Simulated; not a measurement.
# MnBr2 (model structure): what the settings do to the optical spectrum

Aim: to see which settings the spectrum of MnBr2 (model structure) depends on, and what each costs. The cell was made here by substitution or stacking, whether or not such a phase is known.

Method: DFT, PBE+U, plane-wave PAW, default files, scalar-relativistic, independent-particle optical response without local fields.

## Step 1: The starting structure

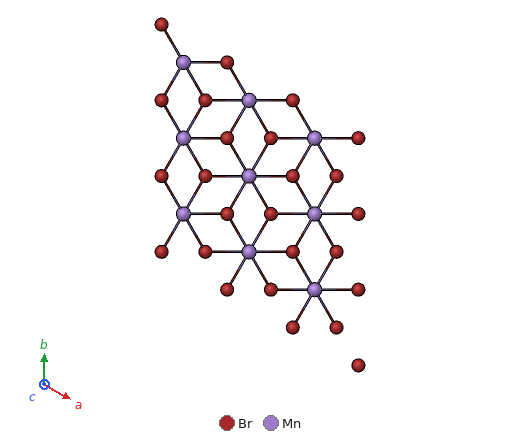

The cell as given, from above (bromine red, manganese light purple). 3×3×1 cells are drawn. Bonds to atoms that aren't drawn are left out. Some periodic images of atoms are drawn too.

The cell holds 3 atoms: 2 Br and 1 Mn. Cell: a = 3.819 Å, b = 3.819 Å, c = 30.061 Å, α = 90.0°, β = 90.0°, γ = 120.0°. All I replaced by Br in a single layer of MnI2. Vacuum lies along c. The height across the vacuum is the one that the program set for its solve, not the one typed.

## Step 2: Relaxation

The structure was built or cut out here, so it is relaxed before any spectrum is computed.

This step: DFT, PBE+U, plane-wave PAW, default files, scalar-relativistic, relaxation.

Input file input.yaml:

```yaml
crystal:
  lattice:
    - [3.81882014, 0.0, 0.0]
    - [-1.90941007, 3.30719526, 0.0]
    - [0.0, 0.0, 19.41]
  atoms:
    - { symbol: Br, position: [0.0, 0.0, 0.58063707] }
    - { symbol: Br, position: [0.66666667, 0.33333333, 0.41936293] }
    - { symbol: Mn, position: [0.33333333, 0.66666667, 0.5], spin: 4.0 }
  periodic: [true, true, false]
magnetization:
  spin_polarized: true
kpoints:
  mp_grid: { grid: [8, 8, 1] }
scf:
  occupations: { method: fermi_dirac, width: 0.05 }
hamiltonian:
  xc: pbe
  pseudopotentials: { kind: paw }
  hubbard: [{ species: Mn, l: d, u_eff: 3.9 }]
output:
  forces: true
  stress: true
relax:
  f_tol: 0.02
  max_steps: 50
  cell: {}
```

Started as:

```bash
dft run input.yaml --threads 4 --pin off --max-ram 8192MiB --backend cpu --events-out ev --progress --plain --runs-dir out
```

Numbers of over 12 decimals in the logs are rounded to 6 here.

Output:

```text
[...]
cell:  # Å, volume = 404.7150 Å³
    - [3.942848, 0, 0]
    - [-1.971424, 3.414607, 0]
    - [0, 0, 30.0606621148]
  atoms:
    - { symbol: Br, position: [8.497572550346903e-19, 0, 0.373456] }
    - { symbol: Br, position: [0.666667, 0.333333, 0.272239] }
    - { symbol: Mn, position: [0.333333, 0.666667, 0.322847] }
[key lines of the parts left out:]
SCF converged after 7 iterations
Magnetization: 5.0000 μB (17.0000 up, 12.0000 down)
Free energy (F): -9467.021048 eV
Fermi energy:    -5.003250 eV
P = ½ c Tr σ = 0.0075 N/m
```

The job ended after 32 s (4 threads of Intel Xeon Platinum 8259CL at 2.50GHz (Skylake/Cascade Lake), shared host; peak memory 0.85 GiB).

With the open boundary the program solves in a cell lengthened to 30.1 Å along the normal; volumes below are of that cell.

The steps of the relaxation:

```csv
step,energy less that of the first step (eV),largest force component (eV/Å),volume (Å³)
1,0.0000,0.0585,379.65
2,-0.0281,0.0083,393.11
3,-0.0342,0.0631,404.39
4,-0.0247,0.2190,408.67
5,-0.0350,0.0029,404.72
6*,-0.0357,0.0029,404.72
6*,-0.0357,0.0029,404.72
```

Relaxation steps marked * repeat the geometry before them on a plane-wave basis chosen anew for their cell, so energy and pressure can jump there. Relaxation step 4 was tried and not accepted.

The run keeps the 12 symmetry operations that it works with, so distortions that break them were not tested.

```csv
cell as run,before,after,change
a (Å),3.819,3.943,+3.2 %
b (Å),3.819,3.943,+3.2 %
```

The atoms that moved most (Å, along periodic axes as changes of fractional coordinates times the final cell, across vacuum about the mean position):

```csv
atom,dx,dy,dz,length
Br1,0.000,0.000,-0.044,0.044
Br2,0.000,0.000,0.044,0.044
```

The relaxed structure:

```xyz
3
Lattice="3.9428 0.0000 0.0000 -1.9714 3.4146 0.0000 0.0000 0.0000 30.0607" Properties=species:S:1:pos:R:3
Br    0.0000    0.0000   11.2263
Br    1.9714    1.1382    8.1837
Mn    0.0000    2.2764    9.7050
```

The relaxation ends with a largest force component of 0.0029 eV/Å.

## Step 3: Spectrum

With the density converged, the vertical transitions are summed over the zone.

This step: DFT, PBE+U, plane-wave PAW, default files, scalar-relativistic, independent-particle optical response without local fields.

input.yaml, the sections that differ from step 2:

```yaml
crystal:
  lattice:
    - [3.9428480698, 0.0, 0.0]
    - [-1.9714240349, 3.4146065917, 0.0]
    - [0.0, 0.0, 18.04]
  atoms:
    - { symbol: Br, position: [0.0, 0.0, 0.58433049] }
    - { symbol: Br, position: [0.6666666667, 0.3333333333, 0.41566951] }
    - { symbol: Mn, position: [0.3333333333, 0.6666666667, 0.5], spin: 4.0 }
scf:
  occupations: { method: gaussian, width: 0.02 }
output:
  optics:
    e_range: [0, 10]
    de: 0.05
    sigma: 0.05
    nscf_kmesh: { grid: [15, 15, 1] }
    bands: { spectra_wanted_up_to: 10 }
# magnetization, kpoints, hamiltonian: as in step 2
# relax: removed
```

Output:

```text
[...]
Crystal: 3 atoms, lattice volume = 242.877 Å³
Basis set: ecut = 420 eV, 4789 PW (Γ)
Bands: 21, of which v1, the nominal top of the filled ones, is band 15 counted from 1 (14 counted from 0)
[...]
k-points: 10 of 64
[...]
SCF 1 converged in 14 iterations: F = -9467.021094 eV  dr2 = 2.20e-12
[...]
SCF converged after 14 iterations
Magnetization: 5.0000 μB (17.0000 up, 12.0000 down)
[...]
Free energy (F): -9467.021094 eV
[...]
Fermi energy:    -1.354934 eV
[...]
(head of the table of spectra)
# eps_inf(xx yy zz) = 2.148958 2.148958 2.010028
# eps_inf_bands = all
# eps_inf_summed_bands(xx yy zz) = 2.097298 2.097298 1.959153
# eps_inf_completed(xx yy zz) = 2.148958 2.148958 2.010028
# k_sum = mesh_cells
# eps2_relative_error = 0.0012
# eps_inf_relative_error = 0.0051
# f_sum_n_eff(xx yy zz) = 15.966170 15.966170 16.001685 of n_electrons = 29.000000
# f_sum_n_eff_momentum_only(xx yy zz) = 13.207009 13.207009 13.314312
# n_bands = 39
# n_bands_set_by = photon_energy
# valid_up_to_ev = 14.401459
# evaluated_top_ev = 98.150000
# all_electron_strengths = true
# band_completion = completed
# lanczos_steps = 10
# wanted_up_to_ev = 10.000000
# change_inside_cells = 0.0013 (estimated)
```

Wall time 45 s (4 threads); peak memory 1.2 GiB; 2.8 min of CPU time.

Read-outs, printed or worked out from the files:

| Quantity | Value |
| --- | --- |
| magnetization | 5 μB |
| absolute magnetization | 5.001 μB |
| site moments | 0.04841, 0.04841, 4.592 μB |
| static polarisability along x | 1.649 Å |
| onset (0.5 % absorbance, or the direct gap if higher) | 4.406 eV |
| strongest absorbance peak | 6.170 eV |
| peak absorbance | 22.57 % |
| least direct gap on the mesh | 3.693 eV |
| bands summed | 39 |
| spectra valid up to | 14.40 eV |
| program's estimate of the k-sum error in Im epsilon | 0.12 % |
| electrons in the f-sum | 15.97 |

The absorbance of the free sheet, E ∥ x or y has structure finer than the step of the table below, so its rows give means over 1 eV, whole bins alone (the curve runs from 0 to 10 eV). Peaks (eV: height): 5.3: 13.2, 6.2: 22.1, 7.8: 14.8, 8.7: 11.8.

The absorbance of the free sheet, E ∥ x or y by photon energy; means over each step:

```csv
photon energy (eV),"absorbance of the free sheet, E ∥ x or y (%)"
3,0
4,0.160
5,6.31
6,11.0
7,8.71
8,11.5
9,10.5
```

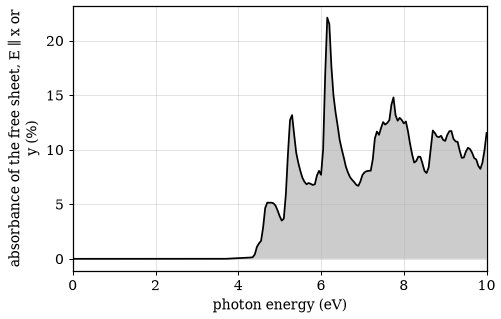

Absorbance of the free sheet, E ∥ x or y, plotted against photon energy.

## Step 4: Spin-orbit coupling

Spin-orbit coupling splits p, d and f bands, most on heavy atoms, and doubles the states to solve for.

This step: DFT, PBE+U, plane-wave PAW, default files, with spin-orbit coupling, independent-particle optical response without local fields.

input.yaml, the sections that differ from step 3:

```yaml
crystal:
  lattice:
    - [3.9428480698, 0.0, 0.0]
    - [-1.9714240349, 3.4146065917, 0.0]
    - [0.0, 0.0, 18.04]
  atoms:
    - { symbol: Br, position: [0.0, 0.0, 0.58433049] }
    - { symbol: Br, position: [0.6666666667, 0.3333333333, 0.41566951] }
    - { symbol: Mn, position: [0.3333333333, 0.6666666667, 0.5], spin: 4.0, spin_axis: [0.0, 0.0, 1.0] }
magnetization:
  noncollinear: true
  spin_orbit: true
hamiltonian:
  xc: pbe
  pseudopotentials: { kind: paw_fr }
  hubbard: [{ species: Mn, l: d, u_eff: 3.9 }]
# kpoints, scf, output: as in step 3
```

Output:

```text
Warning: scf.convergence.dr2_threshold = 1e-7 eV is looser than 1e-11 eV, the default for `output.optics` on PAW and all-electron files: empty levels that such a close leaves unsettled move lines of the spectra; set scf.convergence.dr2_threshold to the tightest value that every SCF of the run reaches
[...]
Crystal: 3 atoms, lattice volume = 242.877 Å³
Basis set: ecut = 420 eV, 4789 PW (Γ)
Bands: 38, of which v1, the nominal top of the filled ones, is band 29 counted from 1 (28 counted from 0)
[...]
k-points: 10 of 64 (time reversal used)
[...]
SCF 1 converged in 13 iterations: F = -9467.892865 eV  dr2 = 7.99e-8
[...]
SCF converged after 13 iterations
Magnetization: |M| = 4.9979 μB,  M = (+0.0000, +0.0000, +4.9979) μB
[...]
Free energy (F): -9467.892865 eV
[...]
Fermi energy:    -1.278647 eV
[...]
(head of the table of spectra)
# eps_inf(xx yy zz) = 2.151789 2.151789 2.011176
# eps_inf_bands = all
# eps_inf_summed_bands(xx yy zz) = 2.092166 2.092166 1.952223
# eps_inf_completed(xx yy zz) = 2.151789 2.151789 2.011176
# k_sum = mesh_cells
# eps2_relative_error = 0.0011
# eps_inf_relative_error = 0.0051
# f_sum_n_eff(xx yy zz) = 15.542565 15.542565 15.569147 of n_electrons = 29.000000
# f_sum_n_eff_momentum_only(xx yy zz) = 12.771691 12.771691 12.874972
# n_bands = 73
# n_bands_set_by = photon_energy
# valid_up_to_ev = 14.021821
# evaluated_top_ev = 97.100000
# all_electron_strengths = true
# band_completion = completed
# lanczos_steps = 11
# wanted_up_to_ev = 10.000000
# change_inside_cells = 0.0016 (estimated)
```

The job ended after 2.3 min (4 threads; peak memory 2.1 GiB; 8.4 min of CPU time).

Numbers from this step:

* magnetization: 4.998 μB
* absolute magnetization: 4.999 μB
* static polarisability along x: 1.653 Å
* onset (0.5 % absorbance, or the direct gap if higher): 4.249 eV
* strongest absorbance peak: 6.117 eV
* peak absorbance: 20.02 %
* least direct gap on the mesh: 3.542 eV
* bands summed: 73
* spectra valid up to: 14.02 eV
* program's estimate of the k-sum error in Im epsilon: 0.11 %
* electrons in the f-sum: 15.54

The absorbance of the free sheet has structure finer than the step of the table below, so its rows give means over 0.5 eV, whole bins alone (the curve runs from 0 to 10 eV). Peaks (eV: height): base run 5.30: 13.2, 6.15: 22.1, 7.75: 14.8, 8.70: 11.8; spin-orbit coupling 6.10: 19.7, 7.75: 14.9, 9.20: 11.9.

The runs together. Absorbance of the free sheet against photon energy; means over each step:

```csv
photon energy (eV),base run (%),spin-orbit coupling (%)
3.0,0,0
3.5,0.00120,0.00203
4.0,0.0629,0.119
4.5,2.02,2.53
5.0,5.52,5.66
5.5,8.92,8.38
6.0,12.0,12.1
6.5,10.7,10.9
7.0,7.56,7.90
7.5,12.2,11.7
8.0,12.0,12.0
8.5,9.27,9.39
9.0,11.2,11.4
9.5,9.82,9.49
```

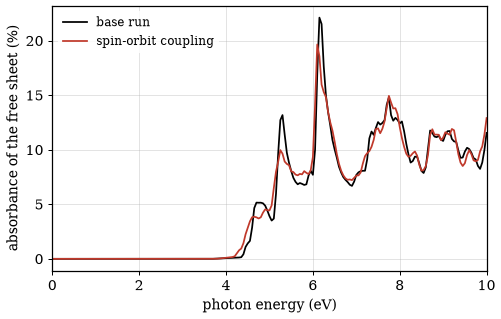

Absorbance of the free sheet against photon energy.

The static polarisability stays at 1.65 Å, the least direct gap goes from 3.69 to 3.54 eV, the onset goes from 4.41 to 4.25 eV and the strongest peak goes from 6.17 to 6.12 eV, at 3.0 times the base run's time.

## Step 5: Summary of results

```
static polarisability along x                         : 1.65 Å
onset (0.5 % absorbance, or the direct gap if higher) : 4.41 eV
strongest absorbance peak                             : 6.17 eV
peak absorbance                                       : 22.6 %
```

The static polarisability changes by under 1 % in “spin-orbit coupling”. The absorbance passes 0.5 % only at 4.41 eV, 0.71 eV above the least direct gap: the lowest transitions are weak or forbidden for this polarisation, or few states take part. Excitons and phonon-assisted transitions are missing, and so are local fields. In the base run ε includes the program's bounded estimate of what the bands above those summed add. The magnetic state comes from one start and need not be the lowest. In the base run the cell is 18.0 Å high, and the in-plane polarisability is (ε − 1) times that height over 4π; a run in another cell uses its own height.

[Logs are printed without paths, hosts, clocks, repeated set-up lines and the standing remarks that a program may print on its own settings, such as how far it seeks lower states.]

[Hosts, paths, dates, database ids (printed as entryN), source tags and the programs' standing remarks are cut or masked in the printed files.]
